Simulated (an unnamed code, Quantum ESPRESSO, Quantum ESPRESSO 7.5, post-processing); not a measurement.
## Cr(100), 5 layers against a metal electrode

Wanted: the capacitance of Cr(100), 5 layers by the effective screening medium.

Calculated with Quantum ESPRESSO 7.5; plane-wave DFT, PBE, GBRV ultrasoft pseudopotentials (geometry by the unnamed code with PAW datasets; geometry under PBE).

Experimental background.

“Anisotropic work function of elemental crystals” (2019, arxiv:1902.07811) quotes from earlier work for Cr (polycrystalline sample, no single face): work function, loosely compared (polycrystalline sample, no single face) 4.5 eV.

Most raw output is cut from this account.

### 1. The structure

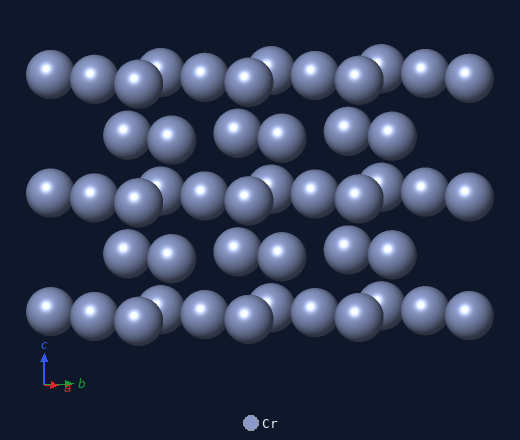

The starting structure, seen from the side, with the c axis up (chromium light blue). 2×3×1 cells are drawn. Some periodic images of atoms are drawn too.

The cell holds 5 atoms: 5 Cr. Cell: a = 2.880 Å, b = 2.880 Å, c = 20.760 Å, α = 90.0°, β = 90.0°, γ = 90.0°. It derives from Cr. Vacuum lies along c.

### 2. Relaxation with the unnamed code

The geometry comes first, from a plane-wave PAW code, so that the later runs on this slab share one structure.

input.yaml

```yaml
crystal:
  lattice:
    - [2.88, 0.0, 0.0]
    - [0.0, 2.88, 0.0]
    - [0.0, 0.0, 20.76]
  atoms:
    - { symbol: Cr, position: [0.0, 0.0, 0.3612716763], spin: 2.0 }
    - { symbol: Cr, position: [0.5, 0.5, 0.4306358382], spin: -2.0 }
    - { symbol: Cr, position: [0.0, 0.0, 0.5], spin: 2.0 }
    - { symbol: Cr, position: [0.5, 0.5, 0.5693641618], spin: -2.0 }
    - { symbol: Cr, position: [0.0, 0.0, 0.6387283237], spin: 2.0 }
magnetization:
  spin_polarized: true
kpoints:
  mp_grid: { grid: [8, 8, 1] }
hamiltonian:
  xc: pbe
scf:
  occupations: { method: fermi_dirac, width: 0.1 }
  convergence: { dr2_threshold: 1.0e-08 }
efield:
  axis: 3
  dipole_correction: true
  ramp_position: 0.97
  ramp_width: 0.04
relax:
  f_tol: 0.01
  constraints: [{ sites: [0, 1, 2] }]
output:
  write_potential: true
  write_density: true
  volumetric_format: npy
```

Command:

```console
> dft run input.yaml --threads 4 --pin off --max-ram 8192MiB --backend cpu --events-out ev --progress --plain --runs-dir out
```

Wall time 34 s (4 threads of Arm Neoverse V2, shared host); peak memory 0.58 GiB.

Step by step:

```tsv
step	energy less that of the first step (eV)	largest force component (eV/Å)
1	0.0000	0.5111
2	-0.0149	0.3254
3	-0.0219	0.0662
4	-0.0221	0.0256
5	-0.0222	0.0005
```

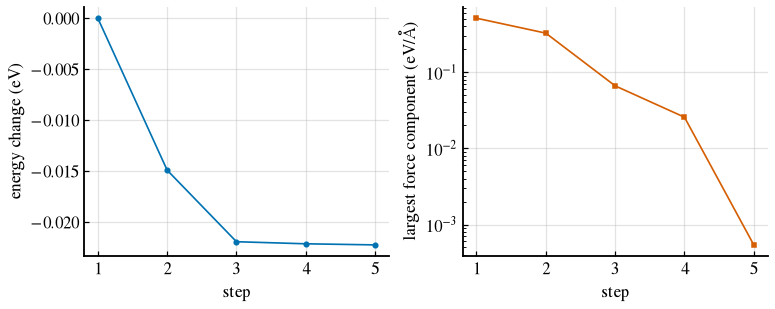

Energy and largest force along the relaxation.

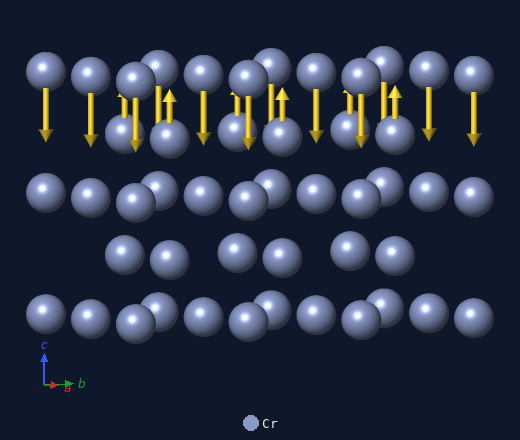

Displacements in the relaxation, exaggerated; the longest in the cell stands for 0.06 Å. 2×3×1 cells are drawn. Some periodic images of atoms are drawn too.

The atoms that moved most (Å):

```tsv
atom	dx	dy	dz	length
Cr5	0.000	0.000	-0.058	0.058
Cr4	0.000	0.000	0.036	0.036
```

Final coordinates:

```cif
data_structure
_symmetry_space_group_name_H-M 'P 1'
_symmetry_Int_Tables_number 1
_cell_length_a 2.8800
_cell_length_b 2.8800
_cell_length_c 20.7600
_cell_angle_alpha 90.000
_cell_angle_beta 90.000
_cell_angle_gamma 90.000
_cell_volume 172.19
loop_
_atom_site_label
_atom_site_type_symbol
_atom_site_fract_x
_atom_site_fract_y
_atom_site_fract_z
_atom_site_occupancy
Cr1 Cr 0.00000 0.00000 0.36127 1
Cr2 Cr 0.50000 0.50000 0.43064 1
Cr3 Cr 0.00000 0.00000 0.50000 1
Cr4 Cr 0.50000 0.50000 0.57108 1
Cr5 Cr 0.00000 0.00000 0.63595 1
```

The relaxation lowers the energy by 4 meV an atom. Held were the atoms numbered 1, 2 and 3; the forces quoted are those on the free ones.

This step gave:

- free energy: -16885.5491 eV
- energy at zero smearing: -16885.4916 eV
- smearing term TS: 0.1150 eV
- Fermi energy: 4.235 eV
- magnetization: 3.996 μB
- absolute magnetization: 10.52 μB
- site moments: 2.607, -1.543, 1.293, -1.440, 2.395 μB
- symmetry operations: 8
- work function of the upper face: 3.699 eV
- work function of the lower face: 3.692 eV
- dipole along the normal: -3.35e-4 e·Å

### 3. SCF with pw.x: charge -0.0249 e

ESM with bc3 puts vacuum below and a metal electrode at the cell's upper end, z = c/2, which holds the counter charge and sets the zero of potential. tot_charge counts missing electrons, so a negative value adds electrons. The energies and forces that the log prints for charged cells are not used here.

Level of this step: plane-wave DFT, PBE, GBRV ultrasoft pseudopotentials (Quantum ESPRESSO 7.5).

q0.in

```
&control
  prefix = 'q0'
  outdir = './out'
  pseudo_dir = './pseudo'
  calculation = 'scf'
  tprnfor = .true.
/
&system
  ibrav = 0
  nat = 5
  ntyp = 2
  ecutwfc = 40
  ecutrho = 200
  occupations = 'smearing'
  smearing = 'mv'
  degauss = 0.02
  assume_isolated = 'esm'
  esm_bc = 'bc3'
  tot_charge = -0.0249
  nspin = 2
  starting_magnetization(1) = 0.33
  starting_magnetization(2) = -0.33
/
&electrons
  conv_thr = 1e-08
  mixing_beta = 0.4
  electron_maxstep = 120
  mixing_mode = 'local-TF'
/
ATOMIC_SPECIES
  Cr  51.9961  cr_pbe_v1.5.uspp.F.UPF
  Cr2 51.9961  cr_pbe_v1.5.uspp.F.UPF
CELL_PARAMETERS angstrom
  2.88000000000000 0.00000000000000 0.00000000000000
  0.00000000000000 2.88000000000000 0.00000000000000
  0.00000000000000 0.00000000000000 20.76000000000000
ATOMIC_POSITIONS crystal
  Cr  0.000000000000 0.000000000000 -0.016916359683
  Cr2 0.500000000000 0.500000000000 0.052447802217
  Cr  0.000000000000 0.000000000000 0.121811964017
  Cr2 0.500000000000 0.500000000000 0.192892347642
  Cr  -0.000000000000 0.000000000000 0.257764143883
K_POINTS automatic
  8 8 1 0 0 0
```

Command:

```console
> OMP_NUM_THREADS=1 mpirun -n 4 pw.x -nk 4 -in q0.in > q0.out
```

Read from the output:

```
Fermi energy                                                   : -2.053 eV
magnetization                                                  : 4.12 μB
absolute magnetization                                         : 11.06 μB
site moments                                                   : 2.647, -1.625, 1.411, -1.535, 2.477 μB
slope of the potential below                                   : -0.003876 eV/Å
vacuum line at the lower end of the cell, over the Fermi level : 3.712 eV
slope of the potential above                                   : -0.5341 eV/Å
vacuum line at the upper end of the cell, over the Fermi level : 2.054 eV
```

The potential energy, planar mean oscillates, so the rows of the table below give means over windows of 1.5 Å about each position, cut where the curve ends. Its maxima inside the range that stand out by 2 % of the span (Å: eV): 0.3: -6.97, 1.9: -7.12, 3.2: -6.56, 4.7: -8.80, 7.7: 3.22. Its minima: -0.3: -18.1, 1.0: -18.4, 2.5: -18.4, 4.0: -18.6, 5.3: -18.2.

Electrostatic potential energy of an electron; zero at the Fermi level. Table of potential energy, planar mean by z; means over each step:

```tsv
z (Å)	potential energy, planar mean (eV)
-9.63	3.71
-8.13	3.71
-6.63	3.70
-5.13	3.69
-3.63	3.65
-2.13	2.71
-0.63	-10.2
0.87	-12.6
2.37	-12.5
3.87	-12.6
5.37	-11.9
6.87	1.96
8.37	3.03
9.87	2.42
```

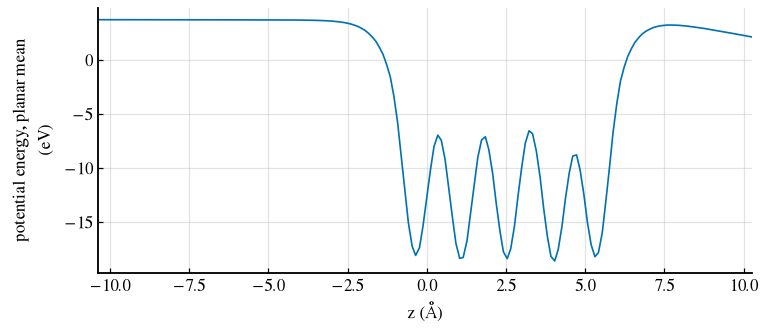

Potential energy, planar mean, plotted against z.

The run needed 42 iterations to bring the estimated error under 1e-08 Ry. The cell keeps a moment of 4.1 μB; the absolute moment is much larger, so some atoms point against the others, which may be a metastable state.

Inside the slab this potential holds the local part of the pseudopotentials, which can be repulsive at the nuclei; only its value in the vacuum has a meaning of its own.

Gauss's law asks for a slope of 180.95 q/A = -0.543 eV/Å in the gap; the run gives -0.534.

### 4. Ground state: charge -0.0124 e

The charge is stepped; where the run before has converged, its density is the start.

q1.in, as its differences from the input of step 3:

```diff
@@ -1,3 +1,3 @@
 &control
-  prefix = 'q0'
+  prefix = 'q1'
   outdir = './out'
@@ -18,3 +18,3 @@
   esm_bc = 'bc3'
-  tot_charge = -0.0249
+  tot_charge = -0.0124
   nspin = 2
@@ -28,2 +28,3 @@
   mixing_mode = 'local-TF'
+  startingpot = 'file'
 /
```

Command:

```console
> cp -r out/q0.save out/q1.save
> OMP_NUM_THREADS=1 mpirun -n 4 pw.x -nk 4 -in q1.in > q1.out
```

This step gave:

| Item | Value |
| --- | --- |
| Fermi energy | -2.856 eV |
| magnetization | 4.1 μB |
| absolute magnetization | 11.05 μB |
| site moments | 2.647, -1.625, 1.409, -1.536, 2.474 μB |
| vacuum line at the lower end of the cell, over the Fermi level | 3.700 eV |
| slope of the potential above | -0.2642 eV/Å |
| vacuum line at the upper end of the cell, over the Fermi level | 2.857 eV |

The electrode's potential over the Fermi level goes from 2.054 to 2.857 eV, the far face's from 3.712 to 3.700 eV.

### 5. Ground state

q2.in, as its differences from the input of step 4:

```diff
@@ -1,3 +1,3 @@
 &control
-  prefix = 'q1'
+  prefix = 'q2'
   outdir = './out'
@@ -18,3 +18,3 @@
   esm_bc = 'bc3'
-  tot_charge = -0.0124
+  tot_charge = 0.0
   nspin = 2
```

Command:

```console
> cp -r out/q1.save out/q2.save
> OMP_NUM_THREADS=1 mpirun -n 4 pw.x -nk 4 -in q2.in > q2.out
```

Numbers from this step:

* Fermi energy: -3.685 eV
* magnetization: 4.09 μB
* absolute magnetization: 11.04 μB
* site moments: 2.646, -1.625, 1.407, -1.538, 2.472 μB
* vacuum line at the lower end of the cell, over the Fermi level: 3.689 eV
* slope of the potential above: 0.005027 eV/Å
* vacuum line at the upper end of the cell, over the Fermi level: 3.686 eV

The run needed 29 iterations to bring the estimated error under 1e-08 Ry. The cell keeps a moment of 4.1 μB; the absolute moment is much larger, so some atoms point against the others, which may be a metastable state.

The electrode's potential over the Fermi level goes from 2.857 to 3.686 eV, the far face's from 3.700 to 3.689 eV.

### 6. Ground state: charge 0.0124 e

q3.in, as its differences from the input of step 5:

```diff
@@ -1,3 +1,3 @@
 &control
-  prefix = 'q2'
+  prefix = 'q3'
   outdir = './out'
@@ -18,3 +18,3 @@
   esm_bc = 'bc3'
-  tot_charge = 0.0
+  tot_charge = 0.0124
   nspin = 2
```

Command:

```console
> cp -r out/q2.save out/q3.save
> OMP_NUM_THREADS=1 mpirun -n 4 pw.x -nk 4 -in q3.in > q3.out
```

This step gave:

```
Fermi energy                                                   : -4.540 eV
magnetization                                                  : 4.08 μB
absolute magnetization                                         : 11.03 μB
site moments                                                   : 2.646, -1.625, 1.406, -1.540, 2.470 μB
vacuum line at the lower end of the cell, over the Fermi level : 3.680 eV
slope of the potential above                                   : 0.2751 eV/Å
vacuum line at the upper end of the cell, over the Fermi level : 4.542 eV
```

The electrode's potential over the Fermi level goes from 3.686 to 4.542 eV, the far face's from 3.689 to 3.680 eV.

### 7. SCF with pw.x: charge 0.0249 e

q4.in, as its differences from the input of step 6:

```diff
@@ -1,3 +1,3 @@
 &control
-  prefix = 'q3'
+  prefix = 'q4'
   outdir = './out'
@@ -18,3 +18,3 @@
   esm_bc = 'bc3'
-  tot_charge = 0.0124
+  tot_charge = 0.0249
   nspin = 2
```

Command:

```console
> cp -r out/q3.save out/q4.save
> OMP_NUM_THREADS=1 mpirun -n 4 pw.x -nk 4 -in q4.in > q4.out
```

Numbers from this step:

```
Fermi energy                                                   : -5.425 eV
magnetization                                                  : 4.06 μB
absolute magnetization                                         : 11.02 μB
site moments                                                   : 2.646, -1.625, 1.404, -1.541, 2.467 μB
vacuum line at the lower end of the cell, over the Fermi level : 3.679 eV
slope of the potential above                                   : 0.5478 eV/Å
vacuum line at the upper end of the cell, over the Fermi level : 5.427 eV
```

The electrode's potential over the Fermi level goes from 4.542 to 5.427 eV, the far face's from 3.680 to 3.679 eV.

### 8. Ground state: charge 0.0498 e

q5.in, as its differences from the input of step 7:

```diff
@@ -1,3 +1,3 @@
 &control
-  prefix = 'q4'
+  prefix = 'q5'
   outdir = './out'
@@ -18,3 +18,3 @@
   esm_bc = 'bc3'
-  tot_charge = 0.0249
+  tot_charge = 0.0498
   nspin = 2
```

Command:

```console
> cp -r out/q4.save out/q5.save
> OMP_NUM_THREADS=1 mpirun -n 4 pw.x -nk 4 -in q5.in > q5.out
```

This step gave:

* Fermi energy: -7.233 eV
* magnetization: 4.04 μB
* absolute magnetization: 11 μB
* site moments: 2.644, -1.623, 1.401, -1.544, 2.460 μB
* vacuum line at the lower end of the cell, over the Fermi level: 3.667 eV
* slope of the potential above: 1.092 eV/Å
* vacuum line at the upper end of the cell, over the Fermi level: 7.237 eV

The electrode's potential over the Fermi level goes from 5.427 to 7.237 eV, the far face's from 3.679 to 3.667 eV.

Gauss's law asks for a slope of 180.95 q/A = 1.086 eV/Å in the gap; the run gives 1.092.

Each curve counts from the Fermi level of its own run.

The potential energy (potential at -0.0249 e) oscillates, so the rows of the table below give means over windows of 1.5 Å about each position, cut where the curve ends. Its maxima inside the range that stand out by 2 % of the span (Å: eV): 0.3: -6.97, 1.9: -7.12, 3.2: -6.56, 4.7: -8.80, 7.7: 3.22. Its minima: -0.3: -18.1, 1.0: -18.4, 2.5: -18.4, 4.0: -18.6, 5.3: -18.2.

The runs together. The potential energy by z; means over each step:

```tsv
z (Å)	potential at -0.0249 e (eV)	potential at -0.0124 e (eV)	potential at 0 e (eV)	potential at 0.0124 e (eV)	potential at 0.0249 e (eV)	potential at 0.0498 e (eV)
-9.63	3.71	3.70	3.69	3.68	3.68	3.67
-8.13	3.71	3.70	3.69	3.68	3.68	3.67
-6.63	3.70	3.69	3.68	3.68	3.68	3.67
-5.13	3.69	3.69	3.68	3.67	3.67	3.66
-3.63	3.65	3.64	3.64	3.63	3.63	3.62
-2.13	2.71	2.71	2.71	2.70	2.70	2.69
-0.63	-10.2	-10.2	-10.2	-10.2	-10.2	-10.2
0.87	-12.6	-12.6	-12.6	-12.6	-12.6	-12.6
2.37	-12.5	-12.5	-12.5	-12.5	-12.5	-12.5
3.87	-12.6	-12.6	-12.6	-12.6	-12.6	-12.6
5.37	-11.9	-11.9	-11.9	-11.9	-11.9	-11.9
6.87	1.96	1.98	2.01	2.05	2.10	2.20
8.37	3.03	3.31	3.62	3.94	4.29	5.02
9.87	2.42	3.04	3.68	4.35	5.05	6.48
```

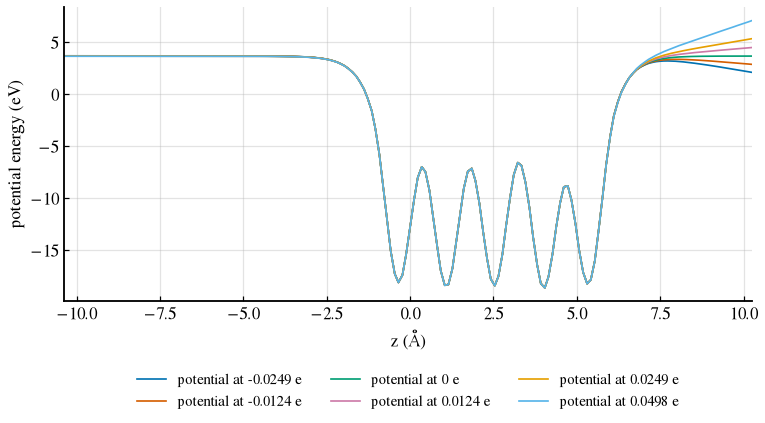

Potential energy against z.

### 9. Potential against charge, and the capacitance

Numbers from this step:

```
mean capacitance (straight-line fit) : 2.778 μF/cm²
effective gap ε₀/C                   : 3.187 Å
```

Table of electrode's potential less the Fermi level by charge of the slab:

```tsv
charge of the slab (1e13 e/cm²)	electrode's potential less the Fermi level (eV)
-3.00	2.05
-1.49	2.86
0.00	3.69
1.49	4.54
3.00	5.43
6.00	7.24
```

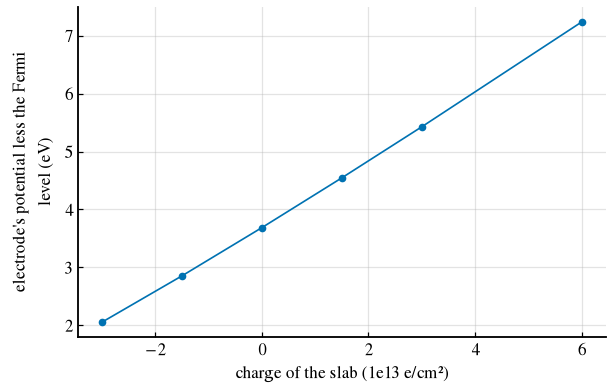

Electrode's potential less the Fermi level, plotted against charge of the slab.

Differential capacitance against charge of the slab:

```tsv
charge of the slab (1e13 e/cm²)	differential capacitance (μF/cm²)
-2.25	3.01
-0.75	2.89
0.75	2.80
2.25	2.73
4.50	2.66
```

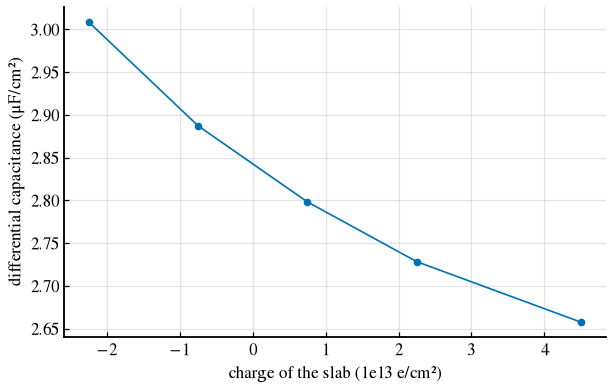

Differential capacitance against charge of the slab.

### 10. SCF with pw.x: constant Fermi level -3.0 eV

GC-SCF turns the question round: the Fermi level is set (gcscf_mu, against the electrode) and the charge is found.

mu0.in, as its differences from the input of step 8:

```diff
@@ -1,3 +1,3 @@
 &control
-  prefix = 'q5'
+  prefix = 'mu0'
   outdir = './out'
@@ -18,3 +18,4 @@
   esm_bc = 'bc3'
-  tot_charge = 0.0498
+  lgcscf = .true.
+  gcscf_mu = -3.0
   nspin = 2
@@ -22,9 +23,12 @@
   starting_magnetization(2) = -0.33
+  gcscf_conv_thr = 0.001
 /
 &electrons
-  conv_thr = 1e-08
-  mixing_beta = 0.4
-  electron_maxstep = 120
-  mixing_mode = 'local-TF'
-  startingpot = 'file'
+  conv_thr = 1e-09
+  mixing_beta = 0.2
+  electron_maxstep = 160
+  mixing_mode = 'TF'
+  diagonalization = 'rmm-davidson'
+  diago_rmm_conv = .false.
+  diago_full_acc = .true.
 /
```

Command:

```console
> OMP_NUM_THREADS=1 mpirun -n 4 pw.x -nk 4 -in mu0.in > mu0.out
```

Read from the output:

| Item | Value |
| --- | --- |
| Fermi energy | -3.000 eV |
| magnetization | 4.1 μB |
| absolute magnetization | 11.05 μB |
| charge found by GC-SCF | -0.01020 e |
| site moments | 2.647, -1.625, 1.408, -1.537, 2.474 μB |
| vacuum line at the lower end of the cell, over the Fermi level | 3.694 eV |
| slope of the potential above | -0.2165 eV/Å |
| vacuum line at the upper end of the cell, over the Fermi level | 3.001 eV |

The potential energy, planar mean oscillates, so the rows of the table below give means over windows of 1.5 Å about each position, cut where the curve ends. Its maxima inside the range that stand out by 2 % of the span (Å: eV): 0.3: -6.97, 1.9: -7.12, 3.2: -6.56, 4.7: -8.80. Its minima: -0.3: -18.1, 1.0: -18.4, 2.5: -18.4, 4.0: -18.6, 5.3: -18.2.

Electrostatic potential energy of an electron; zero at the Fermi level. The potential energy, planar mean by z; means over each step:

```tsv
z (Å)	potential energy, planar mean (eV)
-9.63	3.69
-8.13	3.69
-6.63	3.69
-5.13	3.68
-3.63	3.64
-2.13	2.71
-0.63	-10.2
0.87	-12.6
2.37	-12.5
3.87	-12.6
5.37	-11.9
6.87	1.99
8.37	3.37
9.87	3.15
```

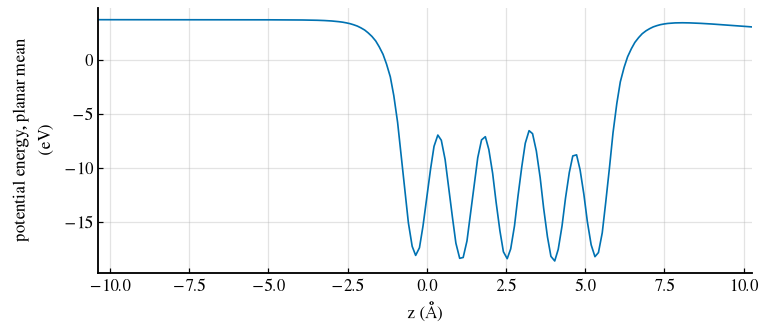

Potential energy, planar mean, plotted against z.

Gauss's law asks for a slope of 180.95 q/A = -0.223 eV/Å in the gap; the run gives -0.217.

### 11. Ground state: constant Fermi level -4.5 eV

mu1.in, as its differences from the input of step 10:

```diff
@@ -1,3 +1,3 @@
 &control
-  prefix = 'mu0'
+  prefix = 'mu1'
   outdir = './out'
@@ -19,3 +19,3 @@
   lgcscf = .true.
-  gcscf_mu = -3.0
+  gcscf_mu = -4.5
   nspin = 2
```

Command:

```console
> OMP_NUM_THREADS=1 mpirun -n 4 pw.x -nk 4 -in mu1.in > mu1.out
```

The run ended with an error.

(Continued in part 2 of 2.)

[Logs are printed without paths, hosts, clocks, repeated set-up lines and the standing remarks that a program may print on its own settings, such as how far it seeks lower states.]

[Hosts, paths, dates, database ids (printed as entryN), source tags and the programs' standing remarks are cut or masked in the printed files.]

[Maps of the electrostatic potential energy from the unnamed code leave out the sawtooth potential of an applied field or a dipole correction, so their vacuum need not be flat; planar profiles and work functions include it.]
